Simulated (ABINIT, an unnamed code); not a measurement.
# RbCaH3 (Pm-3m): the gap against temperature, part 4 of 6

How much does zero-point motion change the gap of RbCaH3 (Pm-3m)?

ABINIT 10.8.3; DFT LDA, scalar-relativistic, plane waves, PseudoDojo norm-conserving pseudopotentials.

So far. Step 8 (Interpolated phonon bands): All branches are real along the path. Step 9 (Density of states): At 300 K the heat capacity has reached 68 % of the Dulong-Petit value. The relaxed cell has a = 4.397 Å (conventional setting).

## 10. Modes with the sum rule

anaddb reads the merged derivatives, imposes the acoustic sum rule and charge neutrality, and adds the LO-TO term along chosen directions.

Input file anaddb.abi:

```
ddb_filepath "gamma_DDB"
output_file "anaddb.abo"
outdata_prefix "anaddb"
asr 1
chneut 1
enunit 2
eivec 1
nph1l 1
qph1l 0.0 0.0 0.0 1.0
dieflag 1
nph2l 3
qph2l 
    1.0 0.0 0.0 0.0
    0.0 0.0 1.0 0.0
    1.0 1.0 1.0 0.0
```

Input file mrgddb.in:

```
gamma_DDB
merged
2
dfpt_gammao_DS2_DDB
gso_DDB
```

On the command line:

```console
$ mrgddb < mrgddb.in > mrgddb.log
$ OMP_NUM_THREADS=1 anaddb anaddb.abi > anaddb.log
```

Numbers of over 12 decimals in the logs are rounded to 6 here.

anaddb.abo, the main output file:

```text
[banners, grids, parts of the stress and lines that vanish by symmetry left out]
-outvars_anaddb: echo values of input variables ----------------------

 Flags :
[...]
Dielectric Tensor and Effective Charges
[...]
Effective charge tensors after
[...]
Phonon wavevector (reduced coordinates) :  0.00000  0.00000  0.00000
 Phonon energies in Hartree :
[...]
Phonon energies in meV     :
-  0.000000E+00  0.000000E+00  0.000000E+00  1.342255E+01  1.342255E+01
-  1.342255E+01  4.312079E+01  4.312079E+01  4.312079E+01  5.014985E+01
-  5.014985E+01  5.014985E+01  1.495653E+02  1.495653E+02  1.495653E+02
 Phonon frequencies in cm-1    :
-  0.000000E+00  0.000000E+00  0.000000E+00  1.082602E+02  1.082602E+02
-  1.082602E+02  3.477926E+02  3.477926E+02  3.477926E+02  4.044858E+02
-  4.044858E+02  4.044858E+02  1.206325E+03  1.206325E+03  1.206325E+03
 Phonon frequencies in Thz     :
-  0.000000E+00  0.000000E+00  0.000000E+00  3.245558E+00  3.245558E+00
-  3.245558E+00  1.042656E+01  1.042656E+01  1.042656E+01  1.212618E+01
-  1.212618E+01  1.212618E+01  3.616473E+01  3.616473E+01  3.616473E+01
 Phonon energies in Kelvin  :
-  0.000000E+00  0.000000E+00  0.000000E+00  1.557622E+02  1.557622E+02
-  1.557622E+02  5.003959E+02  5.003959E+02  5.003959E+02  5.819648E+02
-  5.819648E+02  5.819648E+02  1.735633E+03  1.735633E+03  1.735633E+03
[...]
-  1  0.00000000E+00  0.00000000E+00 -2.06562087E-03
-     0.00000000E+00  0.00000000E+00  0.00000000E+00
-  2  0.00000000E+00  0.00000000E+00 -2.06562310E-03
-     0.00000000E+00  0.00000000E+00  0.00000000E+00
-  3  0.00000000E+00  0.00000000E+00 -2.06562300E-03
-     0.00000000E+00  0.00000000E+00  0.00000000E+00
-  4  0.00000000E+00  0.00000000E+00 -2.06562300E-03
-     0.00000000E+00  0.00000000E+00  0.00000000E+00
-  5  0.00000000E+00  0.00000000E+00 -2.06562286E-03
-     0.00000000E+00  0.00000000E+00  0.00000000E+00
[...]
-  1  0.00000000E+00  2.06562087E-03  0.00000000E+00
-     0.00000000E+00  0.00000000E+00  0.00000000E+00
-  2  0.00000000E+00  2.06562310E-03  0.00000000E+00
-     0.00000000E+00  0.00000000E+00  0.00000000E+00
-  3  0.00000000E+00  2.06562300E-03  0.00000000E+00
-     0.00000000E+00  0.00000000E+00  0.00000000E+00
-  4  0.00000000E+00  2.06562286E-03  0.00000000E+00
-     0.00000000E+00  0.00000000E+00  0.00000000E+00
-  5  0.00000000E+00  2.06562300E-03  0.00000000E+00
-     0.00000000E+00  0.00000000E+00  0.00000000E+00
[...]
-  1  2.06562087E-03  0.00000000E+00  0.00000000E+00
-     0.00000000E+00  0.00000000E+00  0.00000000E+00
-  2  2.06562310E-03  0.00000000E+00  0.00000000E+00
-     0.00000000E+00  0.00000000E+00  0.00000000E+00
-  3  2.06562286E-03  0.00000000E+00  0.00000000E+00
-     0.00000000E+00  0.00000000E+00  0.00000000E+00
-  4  2.06562300E-03  0.00000000E+00  0.00000000E+00
-     0.00000000E+00  0.00000000E+00  0.00000000E+00
[...]
-  5  1.06671419E-03  0.00000000E+00  0.00000000E+00
-     0.00000000E+00  0.00000000E+00  0.00000000E+00
[...]
-     1         -0.000000    -0.000000     0.000000     0.000000
-     2         -0.000000    -0.000000    -0.000000     0.000000
[...]
-   1     Real    0.0000E+00  0.0000E+00  0.0000E+00  0.0000E+00  0.0000E+00  0.0000E+00  0.0000E+00
[...]
-   2     Real    0.0000E+00  0.0000E+00  0.0000E+00  0.0000E+00  0.0000E+00  0.0000E+00  0.0000E+00
[...]
-   3     Real    0.0000E+00  0.0000E+00  0.0000E+00  0.0000E+00  0.0000E+00  0.0000E+00  0.0000E+00
[...]
-   4     Real    0.0000E+00  0.0000E+00  2.3316E-05  0.0000E+00 -2.2398E-11 -6.2291E-11  2.3316E-05
[...]
-   5     Real    0.0000E+00  2.3316E-05  0.0000E+00  4.3933E-10  0.0000E+00  6.2291E-11  2.3316E-05
[...]
-   6     Real    2.3316E-05  0.0000E+00  0.0000E+00 -4.3933E-10  2.2397E-11  0.0000E+00  2.3316E-05
[...]
-   7     Real    0.0000E+00  0.0000E+00  0.0000E+00  0.0000E+00  0.0000E+00  0.0000E+00  0.0000E+00
[...]
-   8     Real    0.0000E+00  0.0000E+00  0.0000E+00  0.0000E+00  0.0000E+00  0.0000E+00  0.0000E+00
[...]
-   9     Real    0.0000E+00  0.0000E+00  0.0000E+00  0.0000E+00  0.0000E+00  0.0000E+00  0.0000E+00
[...]
-  10     Real    8.4875E-13  1.1150E-12  9.3561E-04 -9.7281E-13  2.8180E-08 -3.2299E-08  9.3561E-04
[...]
-  11     Real    1.2709E-12  9.3561E-04  1.1151E-12 -3.4483E-08 -1.1904E-12  3.2300E-08  9.3561E-04
[...]
-  12     Real    9.3561E-04  1.2710E-12  8.4868E-13  3.4484E-08 -2.8178E-08 -1.0386E-12  9.3561E-04
[...]
-  13     Real    0.0000E+00  0.0000E+00  5.6109E-04  0.0000E+00  0.0000E+00  0.0000E+00  5.6109E-04
[...]
-  14     Real    1.5561E-13  5.6109E-04  0.0000E+00  9.3440E-09  0.0000E+00  0.0000E+00  5.6109E-04
[...]
-  15     Real    5.6109E-04  1.5561E-13  0.0000E+00 -9.3440E-09  0.0000E+00  0.0000E+00  5.6109E-04
[...]
Phonon at Gamma, with non-analyticity in the
[...]
Phonon energies in Hartree :
[...]
Phonon energies in meV     :
[...]
Phonon frequencies in cm-1    :
[...]
Phonon frequencies in Thz     :
[...]
Phonon energies in Kelvin  :
[...]
-  1.706350E+02  5.003959E+02  5.003959E+02  5.003959E+02  5.819648E+02
-  5.819648E+02  9.228220E+02  1.735633E+03  1.735633E+03  1.857166E+03
[...]
-  1  0.00000000E+00  0.00000000E+00 -2.06562087E-03
-     0.00000000E+00  0.00000000E+00  0.00000000E+00
-  2  0.00000000E+00  0.00000000E+00 -2.06562310E-03
-     0.00000000E+00  0.00000000E+00  0.00000000E+00
-  3  0.00000000E+00  0.00000000E+00 -2.06562300E-03
-     0.00000000E+00  0.00000000E+00  0.00000000E+00
-  4  0.00000000E+00  0.00000000E+00 -2.06562300E-03
-     0.00000000E+00  0.00000000E+00  0.00000000E+00
-  5  0.00000000E+00  0.00000000E+00 -2.06562286E-03
-     0.00000000E+00  0.00000000E+00  0.00000000E+00
[...]
Phonon at Gamma, with non-analyticity in the
[...]
Phonon energies in Hartree :
[...]
Phonon energies in meV     :
-  0.000000E+00  0.000000E+00  0.000000E+00  1.342255E+01  1.342255E+01
-  1.470419E+01  4.312079E+01  4.312079E+01  4.312079E+01  5.014985E+01
-  5.014985E+01  7.952265E+01  1.495653E+02  1.495653E+02  1.600382E+02
 Phonon frequencies in cm-1    :
-  0.000000E+00  0.000000E+00  0.000000E+00  1.082602E+02  1.082602E+02
[...]
Phonon frequencies in Thz     :
[...]
Phonon energies in Kelvin  :
[...]
Phonon at Gamma, with non-analyticity in the
[...]
Phonon energies in Hartree :
[...]
Phonon energies in meV     :
[...]
Phonon frequencies in cm-1    :
[...]
Phonon frequencies in Thz     :
[...]
Phonon energies in Kelvin  :
[...]
-  1.706350E+02  5.003959E+02  5.003959E+02  5.003959E+02  5.819648E+02
-  5.819648E+02  9.228220E+02  1.735633E+03  1.735633E+03  1.857166E+03
[...]
-  4  8.48160943E-04  1.28779500E-02 -2.52596242E-04
-     0.00000000E+00  0.00000000E+00  0.00000000E+00
-  5  8.48160943E-04 -5.95564701E-04  5.46191164E-03
-     0.00000000E+00  0.00000000E+00  0.00000000E+00
[...]
Direction                     Dielectric constant
[...]
0.00000   0.00000   1.00000     12.01646925
   1.00000   1.00000   1.00000     12.01646925
-
```

Read from the output:

```yaml
mean_static_dielectric_constant: 12.02
highest_mode_moved_by_the_lo_to_term: 1291 cm⁻¹
```

No LO-TO term; unit eigenvectors of the mass-weighted matrix, from anaddb's displacements. Modes at Γ, with each element's share of the kinetic energy:

```tsv
mode	frequency (cm⁻¹)	symmetry	Rb %	Ca %	H %
1	0.0	acoustic	66	31	2
2	0.0	acoustic	66	31	2
3	0.0	acoustic	66	31	2
4	108.3	T1u	34	62	5
5	108.3	T1u	34	62	5
6	108.3	T1u	34	62	5
7	347.8	T2u	0	0	100
8	347.8	T2u	0	0	100
9	347.8	T2u	0	0	100
10	404.5	T1u	0	5	95
11	404.5	T1u	0	5	95
12	404.5	T1u	0	5	95
13	1206.3	T1u	0	2	98
14	1206.3	T1u	0	2	98
15	1206.3	T1u	0	2	98
```

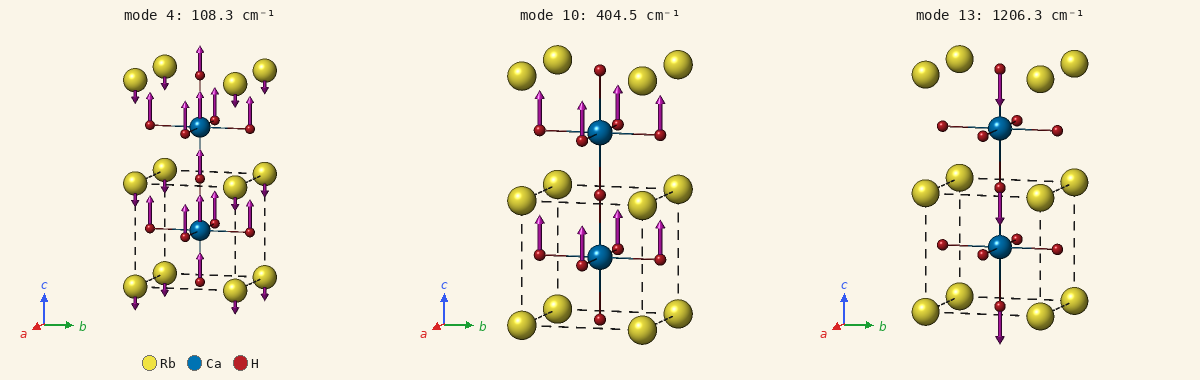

Displacement patterns of modes 4, 10 and 13 at Γ; arrows are exaggerated. 1×1×2 cells are drawn. Some periodic images of atoms are drawn too.

Trace of the oscillator strength, degenerate modes summed. Lines of the infrared spectrum (strongest = 100):

```tsv
position (cm⁻¹)	lines merged	IR intensity, relative
108	3	2.5
348	3	0.0
404	3	100
1206	3	60
```

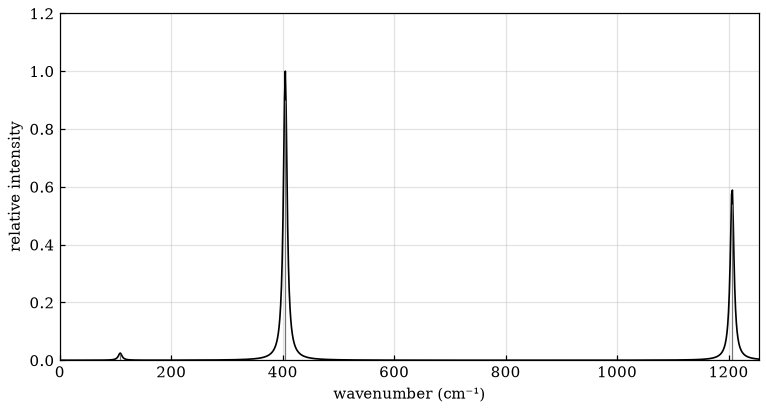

The infrared spectrum, broadened with Lorentzians of width 8 cm⁻¹; bars mark the lines.

Static dielectric tensor (ions relaxed, fixed cell):

```
12.02  0.00  0.00
 0.00 12.02  0.00
 0.00  0.00 12.02
```

## 11. Levels on a dense mesh

The self-energy needs states at k+q for every q of the fine mesh, and a few empty bands; the higher ones come from a Sternheimer equation.

Input file nscf.abi:

```
# bands on a dense mesh
iscf -2
getden_filepath "gso_DEN"
tolwfr 1.0d-16
nbdbuf 2
prtwf 1

# basis, mesh and filling
ecut 31.0
ngkpt 8 8 8
nshiftk 1
shiftk 0.0 0.0 0.0
istwfk *1
occopt 1
nband 19
nstep 100
diemac 9.0
prtebands 0
prtgsr 0
useylm 1

# cell and atoms
acell 3*1.0 Angstrom
rprim 
    4.397240053 0.0 0.0
    0.0 4.397240053 0.0
    0.0 0.0 4.397240053
ntypat 3
znucl 37 20 1
natom 5
typat 1 2 3 3 3
xred 
    0.0 0.0 0.0
    0.5 0.5 0.5
    0.0 0.5 0.5
    0.5 0.0 0.5
    0.5 0.5 0.0
pp_dirpath "./pseudo"
pseudos "Rb.upf, Ca.upf, H.upf"
```

On the command line:

```console
$ OMP_NUM_THREADS=1 mpirun -n 4 abinit nscf.abi > nscf.log
```

nscf.abo, the main output file:

```text
[banners, grids, parts of the stress and lines that vanish by symmetry left out]
- input  file    -> nscf.abi
- output file    -> nscf.abo
- root for input  files -> nscfi
[...]
Symmetries : space group Pm -3 m (#221); Bravais cP (primitive cubic)
[...]
mpw =        4761          nfft =       91125          nkpt =          35
[...]
== DATASET  1 ==================================================================
[...]
cutoff_energies: {ecut:  31.0, pawecutdg:  -1.0, }
[...]
-outvars: echo values of variables after computation
            acell      1.8897261259E+00  1.8897261259E+00  1.8897261259E+00 Bohr
================================================================================
```

[end of part 4 of 6]

[Host names and launcher messages were left out of these logs when they were recorded.]

[Logs are printed without paths, hosts, clocks, repeated set-up lines and the standing remarks that a program may print on its own settings, such as how far it seeks lower states.]

[Hosts, paths, dates, database ids (printed as entryN), source tags and the programs' standing remarks are cut or masked in the printed files.]
